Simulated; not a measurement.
# H_Cl in Li₂ZnCl₄: formation energy and charge states

H on a Cl site (H_Cl) in Li₂ZnCl₄ (Fd3̄m), in a supercell of 56 atoms. The total energies were computed with PBEsol. Formation energies are given with chemical potentials of the pure elements. For Cl that is the Cl-rich limit. Other conditions shift all charge states alike, by an amount that depends on the compounds of H too. Each straight piece belongs to one charge state, whose charge is the slope; dots mark the transition levels.

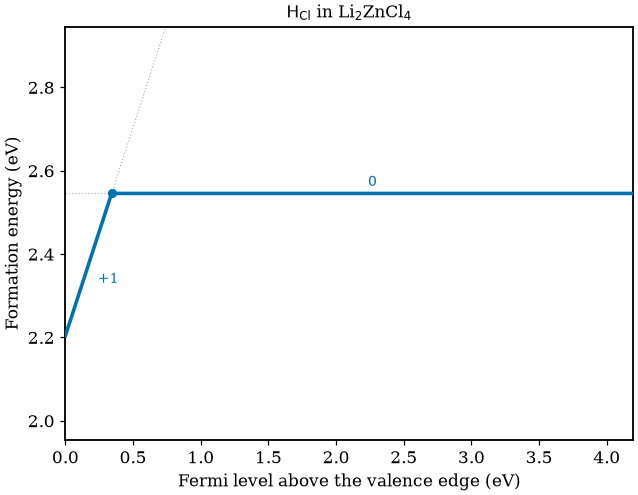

As the Fermi level rises through the gap, the lowest state goes +1 → 0. The transition level is ε(+1/0) = 0.34 eV, counted from the valence edge.

Charge states from +1 to −1 were run. In charge state −1 carriers would sit in a band of the host, so it is left out. Charged states carry corrections for the periodic images and the potential's zero, of up to 0.05 eV. The gap of 4.20 eV is that of PBEsol, which is as a rule too small; with a hybrid functional levels can move by an eV or more too. H is taken from the pure element. If one of its compounds is more stable under these conditions, the defect costs more, by the same amount in every charge state. Whether Li₂ZnCl₄ takes this structure at room conditions isn't tested here.

Measured cost of this study's runs, whether or not they are used above, all on 4 threads of Arm Neoverse V1, shared host:

| run | level | formula | atoms | charge | k-mesh | cutoff | runs | wall time |
| --- | --- | --- | --- | --- | --- | --- | --- | --- |
| relaxation of atoms | PBEsol, spin-polarised | Li16Zn8HCl31 | 56 | -1 | 1×1×1 | 420 eV | 1 | 4.1 min |
| relaxation of atoms | PBEsol | Li16Zn8HCl31 | 56 | 0 | 1×1×1 | 420 eV | 1 | 64 s |
| relaxation of atoms | PBEsol, spin-polarised | Li16Zn8HCl31 | 56 | +1 | 1×1×1 | 420 eV | 1 | 3.5 min |
| relaxation of atoms | PBEsol | Li2ZnCl4 | 56 | 0 | 1×1×1 | 420 eV | 1 | 15 s |
| SCF and bands | PBEsol | Li2ZnCl4 | 14 | 0 | 5×5×5 | 420 eV | 2 | 15 s each |
| SCF and fields at the nuclei, from a saved state | PBEsol, spin-polarised | Li16Zn8HCl31 | 56 | -1 | 2×2×2 | 420 eV | 1 | 3.2 min |
| SCF, from a saved state | PBEsol | Li16Zn8HCl31 | 56 | 0 | 2×2×2 | 420 eV | 3 | 69 to 86 s each |
| SCF and fields at the nuclei, from a saved state | PBEsol, spin-polarised | Li16Zn8HCl31 | 56 | +1 | 2×2×2 | 420 eV | 1 | 3 min |
| SCF | PBEsol | Li2ZnCl4 | 56 | 0 | 2×2×2 | 420 eV | 1 | 14 s |
| place-levels (post-processing) | PBEsol | Li16Zn8HCl31 | 56 | 0 | – | – | 1 | 0.4 s |

Each time is that of one step. Some steps read the files of earlier runs, which need not all be listed here.
